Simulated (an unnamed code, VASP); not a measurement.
# TlBr in two plane-wave programs, part 2 of 2

One calculation is typed for both programs; each brings its own data sets and cutoff. How far apart do they land?  The cell comes out of the VASP series on this material, whose earlier steps may have relaxed, scaled or displaced it; both programs get it as it stands.

VASP 6.6.1 and the unnamed code.

So far. Step 2 (VASP: band structure, PBE): The run ends at a pressure of 1.15 GPa.

## Step 5: VASP: band structure, PBE, spin-orbit coupling

Level of this step: PBE, spin-orbit coupling; plane waves and PAW (Tl_d, Br) (VASP).

Levels along a path test the potential and the projectors away from the mesh points.

File INCAR:

```
SYSTEM = TlBr
PREC = Accurate
ENCUT = 400
EDIFF = 1E-06
NELM = 100
ISMEAR = 0
SIGMA = 0.02
LREAL = .FALSE.
ALGO = Normal
GGA = PE
LNONCOLLINEAR = .TRUE.
MAGMOM = 0 0 0 0 0 0
NBANDS = 32
GGA_COMPAT = .FALSE.
LASPH = .TRUE.
LSORBIT = .TRUE.
LORBIT = 11
LWAVE = .FALSE.
LCHARG = .FALSE.
KPAR = 4
ISIF = 2
```

File POSCAR:

```
TlBr
1.0
    3.9800000000      0.0000000000      0.0000000000
    0.0000000000      3.9800000000      0.0000000000
    0.0000000000      0.0000000000      3.9800000000
Tl Br
1 1
Direct
    0.0000000000      0.0000000000      0.0000000000
    0.5000000000      0.5000000000      0.5000000000
```

File KPOINTS:

```
Automatic mesh
0
Gamma
8 8 8
0 0 0
```

File KPOINTS_OPT:

```
Line mode
16
Line-mode
Reciprocal
  0.00000000   0.00000000   0.00000000 GAMMA
  0.00000000   0.50000000   0.00000000 X

  0.00000000   0.50000000   0.00000000 X
  0.50000000   0.50000000   0.00000000 M

  0.50000000   0.50000000   0.00000000 M
  0.00000000   0.00000000   0.00000000 GAMMA

  0.00000000   0.00000000   0.00000000 GAMMA
  0.50000000   0.50000000   0.50000000 R

  0.50000000   0.50000000   0.50000000 R
  0.00000000   0.50000000   0.00000000 X

  0.50000000   0.50000000   0.00000000 M
  0.50000000   0.50000000   0.50000000 R
```

Potentials, in the order of the species: Tl_d and Br (PBE family, release 64).

Command:

```sh
mpirun -np 4 vasp_ncl
```

Numbers of over 12 decimals in the logs are rounded to 6 here.

The program printed:

```text
[... set-up lines as in an earlier step ...]
 entering main loop
       N       E                     dE             d eps       ncg     rms          rms(c)
DAV:   1     0.954738679735E+02    0.95474E+02   -0.82952E+03  2352   0.889E+02
DAV:   2    -0.120567708214E+01   -0.96680E+02   -0.92825E+02  2656   0.220E+02
DAV:   3    -0.596603164917E+01   -0.47604E+01   -0.47373E+01  2680   0.420E+01
DAV:   4    -0.600058971705E+01   -0.34558E-01   -0.34554E-01  2472   0.426E+00
[...]
DAV:  11    -0.574724795650E+01   -0.66451E-04   -0.13082E-04  2400   0.665E-02    0.915E-03
DAV:  12    -0.574724996876E+01   -0.20123E-05   -0.68845E-06  2680   0.167E-02    0.554E-03
DAV:  13    -0.574725016846E+01   -0.19970E-06   -0.14346E-06  2120   0.810E-03
   1 F= -.57472502E+01 E0= -.57472502E+01  d E =-.531830E-16  mag=     0.0000     0.0000     0.0000
 Start KPOINTS_OPT (optional k-point list driver)
k-point batch [1-35\96]
       N       E                     dE             ncg
DAV:   1     0.225325110583E+03   -0.11225E+05     2328
DAV:   2    -0.321362397993E+04   -0.34389E+04     2744
DAV:   3    -0.338184202421E+04   -0.16822E+03     2624
DAV:   4    -0.338311649799E+04   -0.12745E+01     2656
DAV:   5    -0.338313208492E+04   -0.15587E-01     2640
DAV:   6    -0.338313246178E+04   -0.37686E-03     2696
DAV:   7    -0.338313247349E+04   -0.11710E-04     2632
DAV:   8    -0.338313247383E+04   -0.33868E-06     1856
[...]
k-point batch [71-96\96]
       N       E                     dE             ncg
DAV:   1     0.582721848642E+04   -0.14374E+05     1704
DAV:   2     0.333811113980E+04   -0.24891E+04     1888
DAV:   3     0.322187268830E+04   -0.11624E+03     1984
DAV:   4     0.322103270530E+04   -0.83998E+00     1880
DAV:   5     0.322102296960E+04   -0.97357E-02     1920
DAV:   6     0.322102273872E+04   -0.23088E-03     1880
DAV:   7     0.322102273179E+04   -0.69277E-05     1936
DAV:   8     0.322102273160E+04   -0.18673E-06     1256
```

Parts of OUTCAR (step 5):

```text
  Total        0.3995134      0.3995134      0.3995134      0.0000000     -0.0000000     -0.0000000
  in kB       10.1529622     10.1529622     10.1529622      0.0000000     -0.0000000     -0.0000000
  external PRESSURE =      10.1529622 kB  Pullay stress =       0.0000000 kB

  FREE ENERGIE OF THE ION-ELECTRON SYSTEM (eV)
  ---------------------------------------------------
  free  energy   TOTEN  =        -5.7472501685 eV

  energy  without entropy=       -5.7472501685  energy(sigma->0) =       -5.74725017

 magnetization (x)
# of ion       s       p       d       tot
------------------------------------------
    1        0.000  -0.000  -0.000   0.000
    2       -0.000   0.000  -0.000  -0.000
--------------------------------------------------
tot          0.000  -0.000  -0.000   0.000

 magnetization (y)
# of ion       s       p       d       tot
------------------------------------------
    1        0.000   0.000   0.000   0.000
    2       -0.000   0.000   0.000   0.000
--------------------------------------------------
tot          0.000   0.000   0.000   0.000

 magnetization (z)
# of ion       s       p       d       tot
------------------------------------------
    1        0.000   0.000  -0.000   0.000
    2       -0.000   0.000   0.000   0.000
--------------------------------------------------
tot         -0.000   0.000   0.000   0.000

[... 2 parts as in an earlier step ...]

[... 2 further parts left out ...]
[key lines of the parts left out:]
E-fermi :   2.5114
```

The run ends at a pressure of 1.02 GPa.

## Step 6: unnamed code: band structure, PBE, spin-orbit coupling

The same cell, functional, mesh and smearing now go to the unnamed code, which takes its cutoff from its data sets.

The cell comes out of the VASP series on this material, whose earlier steps may have relaxed, scaled or displaced it; both programs get it as it stands.

File input.yaml:

```yaml
crystal:
  lattice:
    - [3.98, 0.0, 0.0]
    - [0.0, 3.98, 0.0]
    - [0.0, 0.0, 3.98]
  atoms:
    - { symbol: Tl, position: [0.0, 0.0, 0.0] }
    - { symbol: Br, position: [0.5, 0.5, 0.5] }
hamiltonian:
  xc: pbe
  pseudopotentials: { kind: paw_fr }
magnetization:
  noncollinear: true
  spin_orbit: true
kpoints:
  mp_grid: { grid: [8, 8, 8] }
  band_path:
    path:
      - [0.0, 0.0, 0.0]
      - [0.0, 0.1, 0.0]
      - [0.0, 0.2, 0.0]
      - [0.0, 0.3, 0.0]
      - [0.0, 0.43333, 0.0]
      - [0.0, 0.5, 0.0]
      - [0.1, 0.5, 0.0]
      - [0.2, 0.5, 0.0]
      - [0.33333, 0.5, 0.0]
      - [0.43333, 0.5, 0.0]
      - [0.5, 0.5, 0.0]
      - [0.36667, 0.36667, 0.0]
      - [0.26667, 0.26667, 0.0]
      - [0.16667, 0.16667, 0.0]
      - [0.06667, 0.06667, 0.0]
      - [0.03333, 0.03333, 0.03333]
      - [0.13333, 0.13333, 0.13333]
      - [0.23333, 0.23333, 0.23333]
      - [0.33333, 0.33333, 0.33333]
      - [0.46667, 0.46667, 0.46667]
      - [0.5, 0.5, 0.5]
      - [0.46667, 0.5, 0.46667]
      - [0.36667, 0.5, 0.36667]
      - [0.23333, 0.5, 0.23333]
      - [0.13333, 0.5, 0.13333]
      - [0.03333, 0.5, 0.03333]
      - [0.5, 0.5, 0.03333]
      - [0.5, 0.5, 0.16667]
      - [0.5, 0.5, 0.26667]
      - [0.5, 0.5, 0.36667]
      - [0.5, 0.5, 0.5]
    npoints: 1
scf:
  occupations: { method: gaussian, width: 0.02 }
  n_extra_bands: 14
output:
  forces: true
  stress: true
  eigenvalues: true
```

Command:

```sh
dft run input.yaml --threads 2 --pin off --max-ram 4608MiB --backend cpu --events-out ev --progress --plain --runs-dir out
```

The program printed:

```text
[...]
non-collinear run that drives no moment, with spin-orbit: no starting moment large enough to seed its density (crystal.atoms[].spin), no starting occupations that ask for one, no magnetisation constraint and no magnetic field, so the semilocal B_xc is pinned to zero
Crystal: 2 atoms, lattice volume = 63.045 Å³
[...]
k-point 1: bands = [... 16 lower, 4.0600, 4.0600, 4.0671, 4.0671, 10.2460, 10.2460, 11.8057, 11.8057, ... 10 higher]
  k-point 2: bands = [... 16 lower, 4.2293, 4.2293, 4.3197, 4.3197, 8.9144, 8.9144, 11.0910, 11.0910, ... 10 higher]
  k-point 34: bands = [... 16 lower, 3.3277, 3.3277, 3.3277, 3.3277, 6.4263, 6.4263, 7.6164, 7.6164, ... 10 higher]
[key lines of the parts left out:]
SCF converged after 7 iterations
Magnetization: |M| = 0.0000 μB,  M = (+0.0000, +0.0000, +0.0000) μB
Free energy (F): -14265.020201 eV
Fermi energy:    5.804151 eV
P = ⅓ Tr σ = 1.0468 GPa (10.468 kbar)
```

The job ended after 22 s (2 threads of Arm Neoverse N1, shared host; peak memory 0.46 GiB).

## Step 7: Differences

What differs besides the data sets and the points named for the pairs above, as far as they apply: spin-orbit coupling enters by fully relativistic files in the unnamed code and inside the spheres in VASP. Total energies have different zeros and are not compared.

Both answers:

| quantity | unnamed code | VASP | difference |
| --- | --- | --- | --- |
| pressure (GPa) | 1.05 | 1.02 | +0.03 |
| gap over the path points (eV) | 1.245 | 1.352 | -0.107 |

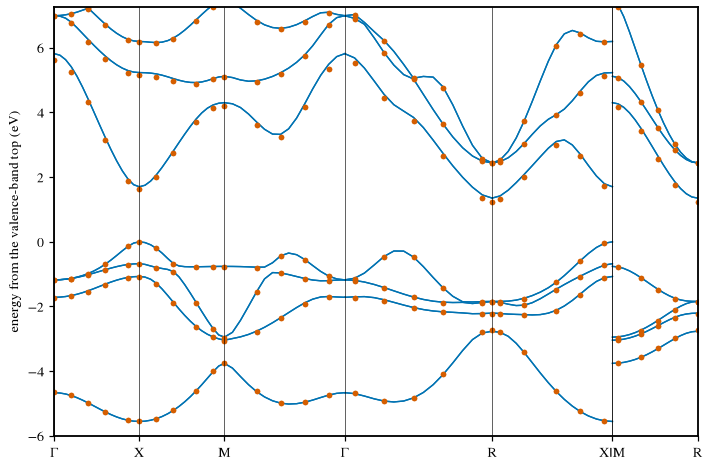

Bands from VASP (lines) and levels from the unnamed code (dots). Dots without a line are higher empty bands that the VASP plot leaves out.

Levels at points of the path, from each program's valence-band top (eV; 8 filled, then empty):

```csv
k (reciprocal lattice),unnamed code,VASP
0.000 0.000 0.000,-4.65 -4.65 -1.74 -1.74 -1.19 -1.19 -1.19 -1.19 5.64 5.64 6.99 6.99 6.99 6.99,-4.67 -4.67 -1.72 -1.72 -1.18 -1.18 -1.18 -1.18 5.82 5.82 6.99 6.99 6.99 6.99
0.000 0.100 0.000,-4.74 -4.74 -1.69 -1.69 -1.15 -1.15 -1.14 -1.14 5.26 5.26 6.76 6.76 7.05 7.05,-4.75 -4.75 -1.66 -1.66 -1.13 -1.13 -1.13 -1.13 5.41 5.41 6.79 6.79 7.05 7.05
0.000 0.200 0.000,-4.97 -4.97 -1.54 -1.54 -1.03 -1.03 -0.99 -0.99 4.31 4.31 6.19 6.19 7.21 7.21,-4.98 -4.98 -1.51 -1.51 -1.02 -1.02 -0.98 -0.98 4.40 4.40 6.25 6.25 7.22 7.22
0.000 0.300 0.000,-5.25 -5.25 -1.33 -1.33 -0.87 -0.87 -0.70 -0.70 3.16 3.16 5.66 5.66 6.72 6.72,-5.26 -5.26 -1.31 -1.31 -0.86 -0.86 -0.69 -0.69 3.22 3.22 5.74 5.74 6.73 6.73
0.000 0.433 0.000,-5.51 -5.51 -1.12 -1.12 -0.71 -0.71 -0.14 -0.14 1.89 1.89 5.20 5.20 6.25 6.25,-5.52 -5.52 -1.10 -1.10 -0.70 -0.70 -0.14 -0.14 1.94 1.94 5.29 5.29 6.26 6.26
0.000 0.500 0.000,-5.55 -5.55 -1.09 -1.09 -0.69 -0.69 0.00 0.00 1.65 1.65 5.14 5.14 6.19 6.19,-5.55 -5.55 -1.07 -1.07 -0.68 -0.68 0.00 0.00 1.70 1.70 5.23 5.23 6.19 6.19
0.100 0.500 0.000,-5.46 -5.46 -1.30 -1.30 -0.81 -0.81 -0.20 -0.20 2.02 2.02 5.11 5.11 6.15 6.15,-5.47 -5.47 -1.28 -1.28 -0.79 -0.79 -0.20 -0.20 2.07 2.07 5.19 5.19 6.16 6.16
0.200 0.500 0.000,-5.21 -5.21 -1.89 -1.89 -0.93 -0.93 -0.68 -0.68 2.75 2.75 4.98 4.98 6.27 6.27,-5.21 -5.21 -1.87 -1.87 -0.92 -0.92 -0.67 -0.67 2.81 2.81 5.05 5.05 6.30 6.30
0.333 0.500 0.000,-4.61 -4.61 -2.63 -2.63 -1.88 -1.88 -0.79 -0.79 3.71 3.71 4.89 4.89 6.82 6.82,-4.61 -4.61 -2.62 -2.62 -1.87 -1.87 -0.77 -0.77 3.79 3.79 4.92 4.92 6.86 6.86
0.433 0.500 0.000,-4.01 -4.01 -2.96 -2.96 -2.70 -2.70 -0.78 -0.78 4.12 4.12 5.03 5.03 7.27 7.27,-4.02 -4.02 -2.94 -2.94 -2.68 -2.68 -0.76 -0.76 4.23 4.23 5.04 5.04 7.32 7.32
```

Among the levels compared (up to four filled and three empty ones at each point), filled levels agree within 28 meV and empty ones within 181 meV. The unnamed code's pressure holds a Pulay correction of 0.02 GPa; VASP's holds none.

## Step 8: VASP: single point, PBE, spin-orbit coupling

A single point gives forces, pressure and levels at one fixed geometry, so differences don't come from the geometry; what else differs is listed under the comparison.

Edit INCAR of step 5 so:

```diff
@@ -3,3 +3,3 @@
 ENCUT = 400
-EDIFF = 1E-06
+EDIFF = 1E-08
 NELM = 100
@@ -20,2 +20 @@
 KPAR = 4
-ISIF = 2
```

POSCAR is that of step 5.

KPOINTS is that of step 5.

File KPOINTS_OPT:

```
points round the band edges
26
Reciprocal
  0.5000000000   0.0000000000   0.0000000000 1
  0.5000000000   0.5000000000   0.5000000000 1
  0.4949325066   0.0000000000   0.0000000000 1
  0.5050674934   0.0000000000   0.0000000000 1
  0.5000000000  -0.0050674934   0.0000000000 1
  0.5000000000   0.0050674934   0.0000000000 1
  0.5000000000   0.0000000000  -0.0050674934 1
  0.5000000000   0.0000000000   0.0050674934 1
  0.4809968998   0.0000000000   0.0000000000 1
  0.5190031002   0.0000000000   0.0000000000 1
  0.5000000000  -0.0190031002   0.0000000000 1
  0.5000000000   0.0190031002   0.0000000000 1
  0.5000000000   0.0000000000  -0.0190031002 1
  0.5000000000   0.0000000000   0.0190031002 1
  0.4949325066   0.5000000000   0.5000000000 1
  0.5050674934   0.5000000000   0.5000000000 1
  0.5000000000   0.4949325066   0.5000000000 1
  0.5000000000   0.5050674934   0.5000000000 1
  0.5000000000   0.5000000000   0.4949325066 1
  0.5000000000   0.5000000000   0.5050674934 1
  0.4809968998   0.5000000000   0.5000000000 1
  0.5190031002   0.5000000000   0.5000000000 1
  0.5000000000   0.4809968998   0.5000000000 1
  0.5000000000   0.5190031002   0.5000000000 1
  0.5000000000   0.5000000000   0.4809968998 1
  0.5000000000   0.5000000000   0.5190031002 1
```

Command:

```sh
mpirun -np 4 vasp_ncl
```

The program printed:

```text
[... set-up lines as in an earlier step ...]
 entering main loop
       N       E                     dE             d eps       ncg     rms          rms(c)
[... 12 cycles as in an earlier step ...]
DAV:  13    -0.574725016944E+01   -0.20068E-06   -0.14444E-06  2432   0.810E-03    0.224E-03
DAV:  14    -0.574725000131E+01    0.16813E-06   -0.16329E-07  2600   0.263E-03    0.150E-03
DAV:  15    -0.574724993552E+01    0.65792E-07   -0.11201E-07  2472   0.175E-03    0.345E-04
DAV:  16    -0.574724993776E+01   -0.22458E-08   -0.10226E-08  2256   0.640E-04
   1 F= -.57472499E+01 E0= -.57472499E+01  d E =-.545878E-16  mag=    -0.0000    -0.0000    -0.0000
 Start KPOINTS_OPT (optional k-point list driver)
k-point batch [1-26\26]
       N       E                     dE             ncg
DAV:   1     0.189679560160E+03   -0.13518E+05     1736
DAV:   2    -0.229129991917E+04   -0.24810E+04     1864
DAV:   3    -0.240390756858E+04   -0.11261E+03     2048
DAV:   4    -0.240473462048E+04   -0.82705E+00     1968
DAV:   5    -0.240474372610E+04   -0.91056E-02     1968
DAV:   6    -0.240474393279E+04   -0.20669E-03     1968
DAV:   7    -0.240474393879E+04   -0.59917E-05     1976
DAV:   8    -0.240474393898E+04   -0.18934E-06     1960
DAV:   9    -0.240474393898E+04   -0.53033E-08     1520
```

From OUTCAR (step 8):

```text
  Total        0.4006054      0.4006054      0.4006054      0.0000000      0.0000000      0.0000000
  in kB       10.1807127     10.1807127     10.1807127      0.0000000      0.0000000      0.0000000
  external PRESSURE =      10.1807127 kB  Pullay stress =       0.0000000 kB

 POSITION                                       TOTAL-FORCE (eV/Angst)
 -----------------------------------------------------------------------------------
      0.00000      0.00000      0.00000         0.000000      0.000000      0.000000
      1.99000      1.99000      1.99000         0.000000      0.000000      0.000000
 -----------------------------------------------------------------------------------
    total drift:                               -0.000000      0.000000      0.000000

  FREE ENERGIE OF THE ION-ELECTRON SYSTEM (eV)
  ---------------------------------------------------
  free  energy   TOTEN  =        -5.7472499378 eV

  energy  without entropy=       -5.7472499378  energy(sigma->0) =       -5.74724994

 magnetization (x)
# of ion       s       p       d       tot
------------------------------------------
    1       -0.000  -0.000   0.000  -0.000
    2        0.000  -0.000  -0.000  -0.000
--------------------------------------------------
tot         -0.000  -0.000  -0.000  -0.000

 magnetization (y)
# of ion       s       p       d       tot
------------------------------------------
    1       -0.000  -0.000   0.000  -0.000
    2        0.000  -0.000  -0.000  -0.000
--------------------------------------------------
tot         -0.000  -0.000  -0.000  -0.000

 magnetization (z)
# of ion       s       p       d       tot
------------------------------------------
    1        0.000  -0.000   0.000   0.000
    2       -0.000  -0.000   0.000  -0.000
--------------------------------------------------
tot          0.000  -0.000   0.000  -0.000

[... 2 parts as in an earlier step ...]

[... 1 further part left out ...]
[key lines of the parts left out:]
E-fermi :   2.5110
```

The run ends at a pressure of 1.02 GPa.

## Step 9: unnamed code: single point, PBE, spin-orbit coupling

The same cell, functional, mesh and smearing now go to the unnamed code, which takes its cutoff from its data sets.

The cell comes out of the VASP series on this material, whose earlier steps may have relaxed, scaled or displaced it; both programs get it as it stands.

input.yaml, the sections that differ from step 6:

```yaml
kpoints:
  mp_grid: { grid: [8, 8, 8] }
scf:
  occupations: { method: gaussian, width: 0.02 }
  n_extra_bands: 8
output:
  forces: true
  stress: true
  eigenvalues: true
  write_density: true
  write_potential: true
  elf: true
  volumetric_format: npy
# crystal, hamiltonian, magnetization: as in step 6
```

Command:

```sh
dft run input.yaml --threads 2 --pin off --max-ram 4608MiB --backend cpu --events-out ev --progress --plain --runs-dir out
```

The program printed:

```text
[...]
Crystal: 2 atoms, lattice volume = 63.045 Å³
Basis set: ecut = 420 eV, 1237 PW (Γ), exchange–correlation on 54×54×54 points (8 copies of the dense FFT grid, shifted against one another)
Bands: 28, of which v1, the nominal top of the filled ones, is band 20 counted from 1 (19 counted from 0)
Symmetry: 48 space group operations + 48 with time reversal
[...]
k-point 0: bands = [... 16 lower, 3.9932, 3.9932, 3.9932, 3.9932, 10.8175, 10.8175, 12.1677, 12.1677, ... 4 higher]
  k-point 1: bands = [... 16 lower, 4.0600, 4.0600, 4.0671, 4.0671, 10.2460, 10.2460, 11.8057, 11.8057, ... 4 higher]
  k-point 2: bands = [... 16 lower, 4.2293, 4.2293, 4.3197, 4.3197, 8.9144, 8.9144, 11.0910, 11.0910, ... 4 higher]
  k-point 34: bands = [... 16 lower, 3.3277, 3.3277, 3.3277, 3.3277, 6.4263, 6.4263, 7.6164, 7.6164, ... 4 higher]
[key lines of the parts left out:]
SCF converged after 7 iterations
Magnetization: |M| = 0.0000 μB,  M = (+0.0000, +0.0000, +0.0000) μB
Free energy (F): -14265.020201 eV
Fermi energy:    5.804144 eV
P = ⅓ Tr σ = 1.0469 GPa (10.469 kbar)
```

It took 14 s on 2 threads; peak memory 0.45 GiB.

The run ends at a pressure of 1.05 GPa.

## Step 10: Differences

Compared:

```csv
quantity,unnamed code,VASP,difference
pressure (GPa),1.05,1.02,+0.03
gap on the k mesh (eV),1.245,1.352,-0.107
```

The unnamed code's pressure holds a Pulay correction of 0.02 GPa; VASP's holds none.

## Step 11: Looking for the cause

The difference is large enough to ask for its cause, so further runs change the set-up of one program at a time, as the table lists.

```
                                       run  difference in gap on the k mesh (eV)
                                  as above                                 -0.11
  unnamed's larger PAW set (cutoff 800 eV)                                -0.100
norm-conserving potentials (cutoff 844 eV)                                 -0.10
```

Wall times of the further runs, in the table's order: the unnamed code 36 s and the unnamed code 14 s, on 2 threads of Arm Neoverse N1, shared host.

## Step 12: What came out

```yaml
difference_in_gap_over_the_path_points_band_structure_pbe: -0.0060 eV
difference_in_gap_over_the_path_points_band_structure_pbe_spin_orbit_coupling: -0.11 eV
difference_in_gap_on_the_k_mesh_single_point_pbe_spin_orbit_coupling: -0.11 eV
```

In words: The difference in gap on the k mesh is -0.11 eV (single point, PBE, spin-orbit coupling), beyond the 0.08 eV picked in this series as the mark of a large difference. For single point, PBE, spin-orbit coupling: no further run halves the difference in gap on the k mesh; only the unnamed code's side was varied, and the unnamed code's runs with other potentials lie closer to each other than to VASP, which for this quantity points to VASP's side; this was not tested here. 4 further runs on this material are not shown. How closely two codes agree says nothing of how well the functional describes the real material.

[Lines on the potential files, build, host, timing and source positions are cut from VASP's logs without a mark.]

[Logs are printed without paths, hosts, clocks, repeated set-up lines and the standing remarks that a program may print on its own settings, such as how far it seeks lower states.]

[Hosts, paths, dates, database ids (printed as entryN), source tags and the programs' standing remarks are cut or masked in the printed files.]
